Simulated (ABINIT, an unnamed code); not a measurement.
**K2NaInF6 (Fm-3m): G0W0 on several meshes in ABINIT**

Wanted: mesh dependence and cost of G0W0 for K2NaInF6 (Fm-3m).

Program: ABINIT 10.8.3. Level of theory: PBEsol and many-body steps on it, plane waves. Results are calculated unless marked as measured.

**1. The structure**

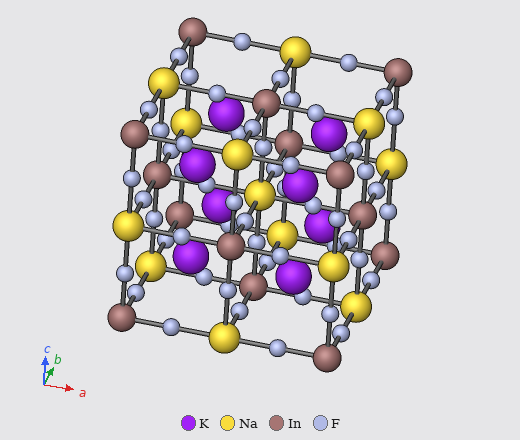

The cell as given, from a free direction (potassium purple, sodium yellow, indium brown, fluorine light blue). This picture shows the conventional cell, with its axes. Some periodic images of atoms are drawn too.

The cell and positions are those that the Materials Project relaxed with its own functionals (PBE, PBE+U or r2SCAN), kept fixed.

**2. Empty states on the mesh, 2×2×2 mesh, 473 bands**

This step: ABINIT 10.8.3; DFT, PBEsol, plane waves, norm-conserving pseudopotentials.

The sums over transitions need many empty states on a uniform mesh; this step solves for them.

run.abi reads:

```
acell 3*1.0 Angstrom
rprim 
  0.000000000000 4.365792000000 4.365792000000
  4.365792000000 0.000000000000 4.365792000000
  4.365792000000 4.365792000000 0.000000000000
ntypat 4
znucl 19 11 49 9
natom 10
typat 1 1 2 3 4 4 4 4 4 4
xred 
  0.750000000000 0.750000000000 0.750000000000
  0.250000000000 0.250000000000 0.250000000000
  0.500000000000 0.500000000000 0.500000000000
  0.000000000000 0.000000000000 0.000000000000
  0.759484000000 0.240516000000 0.240516000000
  0.240516000000 0.240516000000 0.759484000000
  0.240516000000 0.759484000000 0.759484000000
  0.240516000000 0.759484000000 0.240516000000
  0.759484000000 0.240516000000 0.759484000000
  0.759484000000 0.759484000000 0.240516000000
pp_dirpath "pseudos"
pseudos "K.upf, Na.upf, In.upf, F.upf"
ecut 38
ngkpt 2 2 2
nshiftk 1
shiftk 0 0 0
kptopt 1
chksymbreak 0
iscf -2
irdden 1
istwfk *1
nband 473
nbdbuf 42
tolwfr 1e-09
nstep 60
prtvol 0
indata_prefix "in"
outdata_prefix "out"
tmpdata_prefix "tmp"
```

Run with:

```
$ OMP_NUM_THREADS=2 mpirun -n 3 abinit run.abi > log
```

Numbers of over 12 decimals in the logs are rounded to 6 here.

Log:

```text
.Version 10.8.3 of ABINIT. v10.8.2 released Aug 2026.

 Symmetries : space group Fm -3 m (#225); Bravais cF (face-center cubic)
[... echo of the input left out ...]
== DATASET  1 ==================================================================
-   mpi_nproc: 3, omp_nthreads: 2 (-1 if OMP is not activated)

--- !DatasetInfo
iteration_state: {dtset: 1, }
dimensions: {natom: 10, nkpt: 3, mband: 473, nsppol: 1, nspinor: 1, nspden: 1, mpw: 12627, }
cutoff_energies: {ecut:  38.0, pawecutdg:  -1.0, }
[...]
3.79438    3.79533    3.79533    3.82546    3.82546    3.82550    3.83061    3.83062
   3.83071    3.83195    3.83201    3.85368    3.85812    3.87712    3.87945    3.88919
   3.89002
 prteigrs : prtvol=0 or 1, do not print more k-points.

== END DATASET(S) ==============================================================
================================================================================

 -outvars: echo values of variables after computation  --------
            nband         473
             nkpt           3
          spgroup         225
 [... the other variables as echoed above ...]

 Calculation completed.
```

It took 8.2 min on 3 MPI ranks of Intel Xeon Platinum 8259CL at 2.50GHz (Skylake/Cascade Lake), shared host; peak memory 0.71 GiB.

Numbers from this step:

* gap: 5.132 eV
* k of the valence top: 0, 0, 0
* k of the conduction bottom: 0, 0, 0
* least direct gap: 5.132 eV
* k points computed: 3
* lowest point of the top converged band, above the valence top: 98.7248 eV

On this mesh the gap is 5.132 eV.

The density comes from a self-consistent run that is not shown.

**3. Screening, 2×2×2 mesh, 202 bands, screening to 141.5 eV**

The RPA dielectric matrix is built and inverted for each q.

This step: RPA screening on PBEsol, plane waves, norm-conserving pseudopotentials.

Changes to run.abi since step 2:

```diff
@@ -28,10 +28,11 @@
 chksymbreak 0
-iscf -2
-irdden 1
 istwfk *1
-nband 473
-nbdbuf 42
-tolwfr 1e-09
-nstep 60
-prtvol 0
+occopt 1
+irdwfk 1
+optdriver 3
+nband 202
+ecuteps 5.2
+inclvkb 2
+awtr 1
+symchi 1
 indata_prefix "in"
```

Run with:

```
$ OMP_NUM_THREADS=1 mpirun -n 8 abinit run.abi > log
```

Log:

```text
.Version 10.8.3 of ABINIT. v10.8.2 released Aug 2026.

 Symmetries : space group Fm -3 m (#225); Bravais cF (face-center cubic)
[... echo of the input left out ...]
== DATASET  1 ==================================================================
-   mpi_nproc: 8, omp_nthreads: 1 (-1 if OMP is not activated)

--- !DatasetInfo
iteration_state: {dtset: 1, }
dimensions: {natom: 10, nkpt: 3, mband: 202, nsppol: 1, nspinor: 1, nspden: 1, mpw: 12627, }
cutoff_energies: {ecut:  38.0, pawecutdg:  -1.0, }
electrons: {nelect:   9.00000000E+01, charge:   0.00000000E+00, occopt:   1.00000000E+00, tsmear:   1.00000000E-02, }

 SCREENING: Calculation of the susceptibility and dielectric matrices

 Based on a program developped by R.W. Godby, V. Olevano, G. Onida, and L. Reining.
 Incorporated in ABINIT by V. Olevano, G.-M. Rignanese, and M. Torrent.
.Using double precision arithmetic ; gwpc =  8

[... cell and pseudopotentials left out ...]
--------------------------------------------------------------------------------

 ==== K-mesh for the wavefunctions ====
 Number of points in the irreducible wedge :     3
[... list of points left out ...]
 Together with 48 symmetry operations and time-reversal symmetry
 yields     8 points in the full Brillouin Zone.

 ==== Q-mesh for the screening function ====
 Number of points in the irreducible wedge :     3
[... list of points left out ...]
 Together with 48 symmetry operations and time-reversal symmetry
 yields     8 points in the full Brillouin Zone.

 setmesh: FFT mesh size selected  =    45x   45x   45
          total number of points  =        91125

 vcoul_init : cutoff-mode = AUXILIARY_FUNCTION
 q-points for optical limit:   1
     1)      0.000010    0.000020    0.000030

- screening: taking advantage of time-reversal symmetry
- Maximum band index for partially occupied states nbvw = 45
- Remaining bands to be divided among processors   nbcw = 157
- Number of bands treated by each node ~19

 Number of electrons calculated from density =   90.0000; Expected =   90.0000
 average of density, n =  0.080136
 r_s =    1.4389
 omega_plasma =   27.3067 [eV]

 calculating chi0 at frequencies [eV] :
  1    0.000000E+00    0.000000E+00
  2    0.000000E+00    2.730669E+01

--------------------------------------------------------------------------------
  q-point number  1        q = ( 0.000000, 0.000000, 0.000000) [r.l.u.]
--------------------------------------------------------------------------------
[... chi0 elements left out ...]
 For q-point:  0.000010 0.000020 0.000030
  dielectric constant =   1.9829
  dielectric constant without local fields =   2.1688

  Average fulfillment of the sum rule on Im[epsilon] for q-point    1 :     43.06  [%]
[... wings left out ...]
  q-point number  2        q = ( 0.500000, 0.000000, 0.000000) [r.l.u.]
--------------------------------------------------------------------------------
[... chi0 elements left out ...]
  Average fulfillment of the sum rule on Im[epsilon] for q-point    2 :     47.50  [%]

 [... 1 further q-points ...]
```

It took 81 s on 8 MPI ranks; peak memory 4.6 GiB.

Numbers from this step:

```
ε∞ with local fields, on this mesh, along the program's q direction : 1.983
the same without local fields                                       : 2.169
plasma frequency                                                    : 27.31 eV
plane waves in the screening matrix                                 : 609
```

Local fields lower ε∞ by 9 %. On a Γ-centred mesh this coarse the value itself is usually too large, while a short band sum pulls it down.

**4. 2×2×2**

The self-energy is evaluated for the states that the input lists, and the levels follow from it, in one-shot runs by the linearised quasiparticle equation.

This step: G0W0 on PBEsol, plane waves, norm-conserving pseudopotentials.

Changes to run.abi since step 3:

```diff
@@ -31,8 +31,15 @@
 irdwfk 1
-optdriver 3
+optdriver 4
 nband 202
+gwcalctyp 0
+ecutsigx 38
+symsigma 1
+nkptgw 1
+kptgw 
+  0.0000000000 0.0000000000 0.0000000000
+bdgw 
+  43 49
 ecuteps 5.2
-inclvkb 2
-awtr 1
-symchi 1
+irdscr 1
+ppmodel 1
 indata_prefix "in"
```

Log:

```text
.Version 10.8.3 of ABINIT. v10.8.2 released Aug 2026.

 Symmetries : space group Fm -3 m (#225); Bravais cF (face-center cubic)
[... echo of the input left out ...]
== DATASET  1 ==================================================================
-   mpi_nproc: 8, omp_nthreads: 1 (-1 if OMP is not activated)

--- !DatasetInfo
iteration_state: {dtset: 1, }
dimensions: {natom: 10, nkpt: 3, mband: 202, nsppol: 1, nspinor: 1, nspden: 1, mpw: 12627, }
cutoff_energies: {ecut:  38.0, pawecutdg:  -1.0, }
electrons: {nelect:   9.00000000E+01, charge:   0.00000000E+00, occopt:   1.00000000E+00, tsmear:   1.00000000E-02, }

 SIGMA: Calculation of the GW corrections

 Based on a program developped by R.W. Godby, V. Olevano, G. Onida, and L. Reining.
 Incorporated in ABINIT by V. Olevano, G.-M. Rignanese, and M. Torrent.
.Using double precision arithmetic ; gwpc =  8

[... cell and pseudopotentials left out ...]
--------------------------------------------------------------------------------

 ==== K-mesh for the wavefunctions ====
 Number of points in the irreducible wedge :     3
[... list of points left out ...]
 Together with 48 symmetry operations and time-reversal symmetry
 yields     8 points in the full Brillouin Zone.

 ==== Q-mesh for screening function ====
 Number of points in the irreducible wedge :     3
[... list of points left out ...]
 Together with 48 symmetry operations and time-reversal symmetry
 yields     8 points in the full Brillouin Zone.

 vcoul_init : cutoff-mode = AUXILIARY_FUNCTION
 q-points for optical limit:   1
     1)      0.000010    0.000020    0.000030
 setmesh: FFT mesh size selected  =    72x   72x   72
          total number of points  =       373248

 Number of electrons calculated from density =   90.0000; Expected =   90.0000
 average of density, n =  0.080136
 r_s =    1.4389
 omega_plasma =   27.3067 [eV]

 === KS Band Gaps ===
  >>>> For spin  1
   Minimum direct gap =   5.1322 [eV], located at k-point      :   0.0000  0.0000  0.0000
   Fundamental gap    =   5.1322 [eV], Top of valence bands at :   0.0000  0.0000  0.0000
                                       Bottom of conduction at :   0.0000  0.0000  0.0000
 SIGMA fundamental parameters:
 PLASMON POLE MODEL  1
 number of plane-waves for SigmaX                12627
 number of plane-waves for SigmaC and W            609
 number of plane-waves for wavefunctions         12627
 number of bands                                   202
 number of independent spin polarizations            1
 number of spinorial components                      1
 number of k-points in IBZ                           3
 number of q-points in IBZ                           3
 number of symmetry operations                      48
 number of k-points in BZ                            8
 number of q-points in BZ                            8
 number of frequencies for dSigma/dE                 9
 frequency step for dSigma/dE [eV]                0.25
 number of omega for Sigma on real axis              0
 max omega for Sigma on real axis  [eV]           0.00
 zcut for avoiding poles [eV]                     0.10

 EPSILON^-1 parameters (SCR file):
 dimension of the eps^-1 matrix on file            609
 dimension of the eps^-1 matrix used               609
 number of plane-waves for wavefunctions         12627
 number of bands                                   202
 number of q-points in IBZ                           3
 number of frequencies                               2
 number of real frequencies                          1
 number of imag frequencies                          1

 matrix elements of self-energy operator (all in [eV])

 Perturbative Calculation

--- !SelfEnergy_ee
iteration_state: {dtset: 1, }
kpoint     : [   0.000,    0.000,    0.000, ]
spin       : 1
KS_gap     :    5.132
QP_gap     :    8.940
Delta_QP_KS:    3.808
data: !SigmaeeData |
     Band     E0 <VxcDFT>   SigX SigC(E0)      Z dSigC/dE  Sig(E)    E-E0       E
       43  -0.693 -22.294 -29.769   5.218   0.808  -0.238 -24.117  -1.823  -2.516
       44  -0.693 -22.294 -29.769   5.218   0.808  -0.238 -24.117  -1.823  -2.516
       45  -0.693 -22.294 -29.769   5.218   0.808  -0.238 -24.117  -1.823  -2.516
       46   4.439 -12.502  -8.051  -2.210   0.886  -0.129 -10.517   1.985   6.424
       47   8.677 -10.689  -5.399  -2.596   0.895  -0.118  -8.279   2.409  11.087
       48   8.677 -10.689  -5.399  -2.596   0.895  -0.118  -8.279   2.409  11.087
       49   8.677 -10.689  -5.399  -2.596   0.895  -0.118  -8.279   2.409  11.087

== END DATASET(S) ==============================================================
================================================================================

 -outvars: echo values of variables after computation  --------
           etotal      0.0000000000E+00
            nband         202
             nkpt           3
          spgroup         225
 [... the other variables as echoed above ...]

 Calculation completed.
```

Wall time 21 s (8 MPI ranks); peak memory 3.9 GiB; 2.8 min of CPU time.

Numbers from this step:

* G0W0 gap on the points computed: 8.940 eV
* starting gap on the mesh: 5.132 eV
* k of the valence top: 0, 0, 0
* k of the conduction bottom: 0, 0, 0
* Z at the valence top: 0.808
* Z at the conduction bottom: 0.886
* least direct G0W0 gap on the computed points: 8.940 eV

The gap on the mesh goes from 5.13 eV to 8.94 eV, a correction of +3.81 eV.

**5. Empty states on the mesh, 4×4×4 mesh, 222 bands**

This step: DFT, PBEsol, plane waves, norm-conserving pseudopotentials.

Changes to run.abi since step 4:

```diff
@@ -23,3 +23,3 @@
 ecut 38
-ngkpt 2 2 2
+ngkpt 4 4 4
 nshiftk 1
@@ -28,18 +28,10 @@
 chksymbreak 0
+iscf -2
+irdden 1
 istwfk *1
-occopt 1
-irdwfk 1
-optdriver 4
-nband 202
-gwcalctyp 0
-ecutsigx 38
-symsigma 1
-nkptgw 1
-kptgw 
-  0.0000000000 0.0000000000 0.0000000000
-bdgw 
-  43 49
-ecuteps 5.2
-irdscr 1
-ppmodel 1
+nband 222
+nbdbuf 20
+tolwfr 1e-09
+nstep 60
+prtvol 0
 indata_prefix "in"
```

Log:

```text
.Version 10.8.3 of ABINIT. v10.8.2 released Aug 2026.

 Symmetries : space group Fm -3 m (#225); Bravais cF (face-center cubic)
[... echo of the input left out ...]
== DATASET  1 ==================================================================
-   mpi_nproc: 8, omp_nthreads: 1 (-1 if OMP is not activated)

--- !DatasetInfo
iteration_state: {dtset: 1, }
dimensions: {natom: 10, nkpt: 8, mband: 222, nsppol: 1, nspinor: 1, nspden: 1, mpw: 12627, }
cutoff_energies: {ecut:  38.0, pawecutdg:  -1.0, }
[...]
1.95722    1.95722    1.95722    1.98332    1.99841    1.99841    1.99841    2.04514
   2.04514    2.04514    2.06262    2.06262    2.12240    2.12241    2.12244    2.12284
   2.14898    2.14930    2.15804    2.15845    2.15866    2.15887
 prteigrs : prtvol=0 or 1, do not print more k-points.

== END DATASET(S) ==============================================================
================================================================================

 -outvars: echo values of variables after computation  --------
            nband         222
             nkpt           8
          spgroup         225
 [... the other variables as echoed above ...]

 Calculation completed.
```

It took 3.7 min on 8 MPI ranks; peak memory 1.2 GiB.

Numbers from this step:

- gap: 5.132 eV
- k of the valence top: 0, 0, 0
- k of the conduction bottom: 0, 0, 0
- least direct gap: 5.132 eV
- k points computed: 8
- lowest point of the top converged band, above the valence top: 53.9520 eV

On this mesh the gap is 5.132 eV.

**6. Screening, 4×4×4 mesh, 202 bands, screening to 141.5 eV**

This step: RPA screening on PBEsol, plane waves, norm-conserving pseudopotentials.

Changes to run.abi since step 5:

```diff
@@ -28,10 +28,11 @@
 chksymbreak 0
-iscf -2
-irdden 1
 istwfk *1
-nband 222
-nbdbuf 20
-tolwfr 1e-09
-nstep 60
-prtvol 0
+occopt 1
+irdwfk 1
+optdriver 3
+nband 202
+ecuteps 5.2
+inclvkb 2
+awtr 1
+symchi 1
 indata_prefix "in"
```

Log:

```text
.Version 10.8.3 of ABINIT. v10.8.2 released Aug 2026.

 Symmetries : space group Fm -3 m (#225); Bravais cF (face-center cubic)
[... echo of the input left out ...]
== DATASET  1 ==================================================================
-   mpi_nproc: 8, omp_nthreads: 1 (-1 if OMP is not activated)

--- !DatasetInfo
iteration_state: {dtset: 1, }
dimensions: {natom: 10, nkpt: 8, mband: 202, nsppol: 1, nspinor: 1, nspden: 1, mpw: 12627, }
cutoff_energies: {ecut:  38.0, pawecutdg:  -1.0, }
electrons: {nelect:   9.00000000E+01, charge:   0.00000000E+00, occopt:   1.00000000E+00, tsmear:   1.00000000E-02, }

 SCREENING: Calculation of the susceptibility and dielectric matrices

 Based on a program developped by R.W. Godby, V. Olevano, G. Onida, and L. Reining.
 Incorporated in ABINIT by V. Olevano, G.-M. Rignanese, and M. Torrent.
.Using double precision arithmetic ; gwpc =  8

[... cell and pseudopotentials left out ...]
--------------------------------------------------------------------------------

 ==== K-mesh for the wavefunctions ====
 Number of points in the irreducible wedge :     8
[... list of points left out ...]
 Together with 48 symmetry operations and time-reversal symmetry
 yields    64 points in the full Brillouin Zone.

 ==== Q-mesh for the screening function ====
 Number of points in the irreducible wedge :     8
[... list of points left out ...]
 Together with 48 symmetry operations and time-reversal symmetry
 yields    64 points in the full Brillouin Zone.

 setmesh: FFT mesh size selected  =    45x   45x   45
          total number of points  =        91125

 vcoul_init : cutoff-mode = AUXILIARY_FUNCTION
 q-points for optical limit:   1
     1)      0.000010    0.000020    0.000030

- screening: taking advantage of time-reversal symmetry
- Maximum band index for partially occupied states nbvw = 45
- Remaining bands to be divided among processors   nbcw = 157
- Number of bands treated by each node ~19

 Number of electrons calculated from density =   90.0000; Expected =   90.0000
 average of density, n =  0.080136
 r_s =    1.4389
 omega_plasma =   27.3067 [eV]

 calculating chi0 at frequencies [eV] :
  1    0.000000E+00    0.000000E+00
  2    0.000000E+00    2.730669E+01

--------------------------------------------------------------------------------
  q-point number  1        q = ( 0.000000, 0.000000, 0.000000) [r.l.u.]
--------------------------------------------------------------------------------
[... chi0 elements left out ...]
 For q-point:  0.000010 0.000020 0.000030
  dielectric constant =   1.9710
  dielectric constant without local fields =   2.1563

  Average fulfillment of the sum rule on Im[epsilon] for q-point    1 :     43.04  [%]
[... wings left out ...]
  q-point number  2        q = ( 0.250000, 0.000000, 0.000000) [r.l.u.]
--------------------------------------------------------------------------------
[... chi0 elements left out ...]
  Average fulfillment of the sum rule on Im[epsilon] for q-point    2 :     51.21  [%]

 [... 6 further q-points ...]
```

Wall time 12 min (8 MPI ranks); peak memory 8.8 GiB.

This step gave:

```
ε∞ with local fields, on this mesh, along the program's q direction : 1.971
the same without local fields                                       : 2.156
plasma frequency                                                    : 27.31 eV
plane waves in the screening matrix                                 : 609
```

(Continued in part 2 of 2.)

[Paths, hosts, dates, memory and timing lines, banners, echoed tables and standing remarks are left out of the program output.]

[Logs are printed without paths, hosts, clocks, repeated set-up lines and the standing remarks that a program may print on its own settings, such as how far it seeks lower states.]

[Runs of the session that timed out or met a known fault of the program may be left out.]

[Hosts, paths, dates, database ids (printed as entryN), source tags and the programs' standing remarks are cut or masked in the printed files.]

[G0W0 gaps are taken among the corrected bands and points alone; a level outside them can change the order at an edge.]

[Where the unnamed code stands beside ABINIT at settings called matched, ABINIT's density can come from a denser mesh and the files from another edition; pairs whose starting gaps differed by over 0.03 eV were left out, so agreement reads better than it is.]
